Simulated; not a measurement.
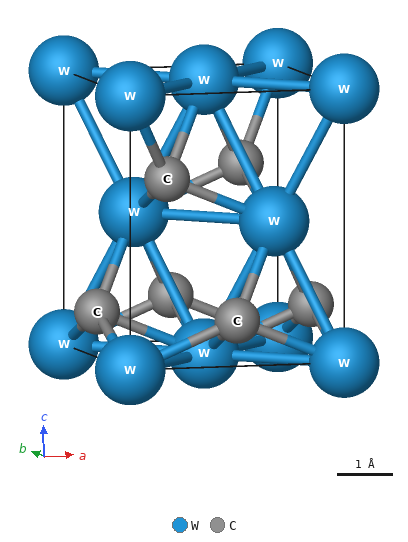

Figure 1. The input geometry (ball-and-stick view of the cell of the calculation, seen slightly off an axis). An atom can appear more than once, as a periodic image.

WC: single-point calculation

- system: WC (8 atoms in the cell)
- method: DFT PBEsol, scalar-relativistic, plane waves, PAW, no spin polarisation

The structure derives from an entry of the Crystallography Open Database. It belongs to a series of runs on one base structure; here: the relaxed cell repeated 4 times.

**Input file**
```yaml
crystal:
  lattice:
    - [-1.4492068335, 2.5100998663, -2.8276119036]
    - [1.4492068335, -2.5100998663, -2.8276119036]
    - [-4.3476205005, -2.5100998663, 0.0]
  atoms:
    - { symbol: W, position: [0.5, 0.5, 0.0] }
    - { symbol: W, position: [0.0, 0.0, 0.0] }
    - { symbol: W, position: [0.75, 0.25, 0.5] }
    - { symbol: W, position: [0.25, 0.75, 0.5] }
    - { symbol: C, position: [0.0, 0.5, 0.1666666667] }
    - { symbol: C, position: [0.5, 0.0, 0.1666666667] }
    - { symbol: C, position: [0.25, 0.25, 0.6666666667] }
    - { symbol: C, position: [0.75, 0.75, 0.6666666667] }
basis:
  ecutwfc: 420
kpoints:
  mp_grid: { grid: [16, 16, 12] }
hamiltonian:
  xc: pbesol
scf:
  occupations: { method: gaussian, width: 0.15 }
output:
  forces: true
  stress: true
  eigenvalues: true
```

Command:
```bash
dft run input.yaml --threads 2 --pin off --max-ram 5120MiB --backend cpu --events-out ev --progress --plain --runs-dir out
```

**The program's output**
```
Engine: dft, x86_64-unknown-linux-gnu
Pseudopotentials: kind: paw
Pseudopotential: W, paw, valence charge 14, recommended cutoff 420 eV (normal), W.paw
Pseudopotential: C, paw, valence charge 4, recommended cutoff 420 eV (normal), C.paw
Functional definition: PBEsol
  exchange = pbesol_x
  correlation = pbesol_c
Crystal: 8 atoms, lattice volume = 82.287 Å³
Basis set: ecut = 420 eV, 1613 PW (Γ), exchange–correlation on 60×60×72 points (8 copies of the dense FFT grid, shifted against one another)
Bands: 44, of which v1, the nominal top of the filled ones, is band 36 counted from 1 (35 counted from 0)
Symmetry: 16 space group operations
Space group: P-6m2 (ITA 187), of the structure as read, at distance tolerance 4.3e-5 Å
k-points: 511 of 3072 (time reversal used)
Non-local potential: W, projectors of the file, l = 0: 3, l = 1: 2, l = 2: 2, l = 3: 1
Non-local potential: C, projectors of the file, l = 0: 2, l = 1: 2, l = 2: 1
PAW form: soft (Blöchl's): semilocal exchange-correlation on the pseudo side does not see the compensation charge
PAW frozen core: W, regenerated for the run's functional, and the local potential with it (the file was generated under x = pbe(κ = 0.804, μ = 0.2195149727645171), c = pbe(β = 0.06672455060314922))
PAW frozen core: C, regenerated for the run's functional, and the local potential with it (the file was generated under x = pbe(κ = 0.804, μ = 0.2195149727645171), c = pbe(β = 0.06672455060314922))
PAW one-centre angular grid: W, 590 points (default); XC on 64 Gauss nodes
PAW one-centre angular grid: C, 110 points (default); XC on 64 Gauss nodes
Initial density: superposition of atomic densities (neutral atoms: chi_scale 0, normalization atom), corrected by the library's trained network
Initial wavefunctions: pseudopotential atomic-orbital guess
Functional: x = pbesol(κ = 0.804, μ = 0.12345679012345678), c = pbesol(β = 0.046)
SCF iter   1: F=—  HF=-42014.942541 eV  |F-HF|=—  |Δ(HF+E_count)|=         —  Δρ=1.23e-2  dr2=1.06e-1  ethr=1.77e-3  ⟨swp⟩=5.1  Hψ=86806  notcnv=0
preconditioner: auto → Kerker (q_TF=auto, 2.668 Å⁻¹)  [metal: Δε(μ)=0.002 eV  Ē_g=8.464 eV  σ=0.150 eV  W_gap=0.01  n_scr=28 (ndim 8)  ℏωp=25.9 eV  f_vac=0.000  D(μ)=1.24/eV (n_scr^D=6)]
SCF iter   2: F=—  HF=-42014.924059 eV  |F-HF|=—  |Δ(HF+E_count)|=   1.85e-2  Δρ=4.65e-3  dr2=6.97e-3  ethr=1.48e-4  ⟨swp⟩=2.2  Hψ=35474  notcnv=0  defer=6
SCF iter   3: F=—  HF=-42014.925214 eV  |F-HF|=—  |Δ(HF+E_count)|=   1.15e-3  Δρ=1.72e-3  dr2=6.80e-4  ethr=9.67e-6  ⟨swp⟩=2.0  Hψ=30257  notcnv=0  defer=6
SCF iter   4: F=—  HF=-42014.925582 eV  |F-HF|=—  |Δ(HF+E_count)|=   3.68e-4  Δρ=1.14e-4  dr2=4.80e-6  ethr=9.45e-7  ⟨swp⟩=2.9  Hψ=39888  notcnv=0  defer=6
SCF iter   5: F=—  HF=-42014.925557 eV  |F-HF|=—  |Δ(HF+E_count)|=   2.48e-5  Δρ=2.04e-5  dr2=2.64e-7  ethr=6.67e-9  ⟨swp⟩=2.3  Hψ=38901  notcnv=0  defer=6
SCF iter   6: F=-42014.925557 eV  HF=-42014.925557 eV  |F-HF|=3.95e-9  |Δ(HF+E_count)|=   2.06e-9  Δρ=4.95e-6  dr2=1.86e-8  ethr=1.39e-10  ⟨swp⟩=10.0  Hψ=88799  notcnv=0
SCF 1 converged in 6 iterations: F = -42014.925557 eV  dr2 = 1.86e-8
  greatest PAW one-centre occupation: 1.000 electrons in one spin orbital (limit 2), on the W atom at site 3 (counted from 0), in its partial waves of l = 0
SCF converged after 6 iterations
Free energy (F): -42014.925557 eV
Harris-Foulkes:  -42014.925557 eV  (|F-HF|=3.95e-9)
Internal energy: -42014.911957 eV  (E = F + TS)
E sigma→0 (E₀):  -42014.918757 eV
Entropy (-TS):   -0.013600 eV (-1.700 meV/atom)
Fermi energy:    20.643188 eV
--- Per-component energies (eV) ---
  E_band       = -228.536286
  E_kinetic    = 2169.206210
  E_local      = -2643.039564  (includes V_loc(G=0)·N_el)
  E_nonlocal   = 112.586596
  E_hartree    = 933.574917
  E_xc         = -1258.702956
  E_vxc        = -1200.943681  (∫ρ·V_xc dr)
  E_paw        = -34123.538717  (= ΣΔE_a)
  E_vpaw       = -533.498300  (= ΣTr[D̂ρ^β])
  E_aug_tail   = -0.000257  (compensation charges beyond the density's cutoff)
  E_ewald      = -7205.969756
  E_core_change = 0.971571  (= ΣΔE_core)
  E_smearing   = -0.013600  (= −TS)
  E_closure    = 0.000000  (closes the sum)
  Σ components = -42014.925557   (vs F -42014.925557, Δ=0.00e0)
--- Forces (eV/Å), atoms counted from 1 ---
  atom   1  W     -0.00073952    -0.00042696    -0.00000000
  atom   2  W     -0.00073952    -0.00042696    -0.00000000
  atom   3  W     -0.00073952    -0.00042696    -0.00000000
  atom   4  W     -0.00073952    -0.00042696    -0.00000000
  atom   5  C      0.00073947     0.00042693     0.00000000
  atom   6  C      0.00073947     0.00042693     0.00000000
  atom   7  C      0.00073947     0.00042693     0.00000000
  atom   8  C      0.00073947     0.00042693     0.00000000
  max |Σ_I F_I| component: 1.85e-7 eV/Å
--- Stress (GPa, compression-positive) ---
        0.116345      -0.021117       0.000000
       -0.021117       0.140728      -0.000000
       -0.000000      -0.000000      -0.139892
  P = ⅓ Tr σ = 0.0391 GPa (0.391 kbar)
--- Band table (eV; the first three rows and the last of 511) ---
  k-point 0: bands = ["-53.2181", "-53.1566", "-53.1148", "-53.1148", "-17.9728", "-17.8304", "-17.8304", "-17.7069", "-17.7069", "-17.3991", "-17.3991", "-17.3250", "-17.2356", "-17.1269", "-17.1268", "-17.1191", "6.1546", "9.5545", "9.5954", "9.5954", "13.5693", "14.1768", "14.1768", "14.8764", "14.8764", "16.2629", "16.9877", "17.0136", "17.2672", "17.2672", "18.6964", "18.6964", "19.3226", "19.3226", "20.2032", "20.7624", "23.0007", "23.9058", "23.9058", "25.2261", "25.5903", "25.7571", "25.7571", "26.1559"]
  k-point 1: bands = ["-53.2171", "-53.1577", "-53.1148", "-53.1148", "-17.9592", "-17.8304", "-17.8304", "-17.7211", "-17.7211", "-17.3842", "-17.3842", "-17.3217", "-17.2336", "-17.1422", "-17.1303", "-17.1211", "6.2015", "9.4725", "9.5760", "9.5760", "13.6227", "14.2550", "14.2550", "14.8143", "14.8143", "16.2822", "17.0262", "17.0593", "17.1968", "17.3111", "18.6080", "18.6080", "19.4339", "19.4339", "20.1479", "20.6083", "23.0147", "23.8887", "24.0752", "25.2258", "25.4319", "25.7492", "25.7492", "26.1230"]
  k-point 2: bands = ["-53.2140", "-53.1608", "-53.1148", "-53.1148", "-17.9191", "-17.8304", "-17.8304", "-17.7545", "-17.7545", "-17.3487", "-17.3487", "-17.3119", "-17.2278", "-17.1868", "-17.1403", "-17.1270", "6.3399", "9.2427", "9.5247", "9.5247", "13.7754", "14.4810", "14.4810", "14.6561", "14.6561", "16.3094", "17.0311", "17.1412", "17.1786", "17.4409", "18.3543", "18.3543", "19.7322", "19.7322", "19.9860", "20.2269", "23.0560", "23.8390", "24.4995", "25.0533", "25.2313", "25.7035", "25.7035", "25.9601"]
  k-point 510: bands = ["-53.1566", "-53.1566", "-53.1449", "-53.1449", "-17.9728", "-17.9728", "-17.9208", "-17.9208", "-17.4656", "-17.4656", "-17.3250", "-17.3250", "-17.1497", "-17.1497", "-17.1191", "-17.1191", "9.5544", "9.5544", "9.7892", "9.7892", "13.5407", "13.5407", "13.5693", "13.5693", "16.9877", "16.9877", "17.0135", "17.0135", "17.2157", "17.2157", "17.5069", "17.5069", "18.8419", "18.8419", "20.2032", "20.2032", "22.0242", "22.0242", "23.0007", "23.0007", "25.2261", "25.2261", "25.5562", "25.5562"]
```

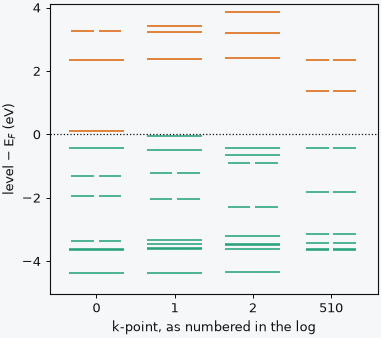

Figure 2. Kohn–Sham levels near the Fermi level (dotted) at the few k-points that the log prints; levels within 0.02 eV of each other stand side by side. The system is metallic on the full mesh.

**Key numbers**

- outcome: converged
- space group (tolerance 0.01 Å): P-6m2 (187)
- electrons treated: 72
- free energy: −42014.9256 eV
- Fermi energy: 20.643 eV
- gap on the k-point mesh: none (metallic)
- pressure: 0.04 GPa
- largest force (length of the vector): 0.001 eV/Å
- hardware: 2 threads of Intel Xeon @ 2.50GHz (Skylake/Cascade Lake), 32 GiB of memory available, shared host
- wall time: 67 s (CPU time 2.2 min)
- peak memory: 1.4 GiB

Spin–orbit coupling is left out, which matters for W.
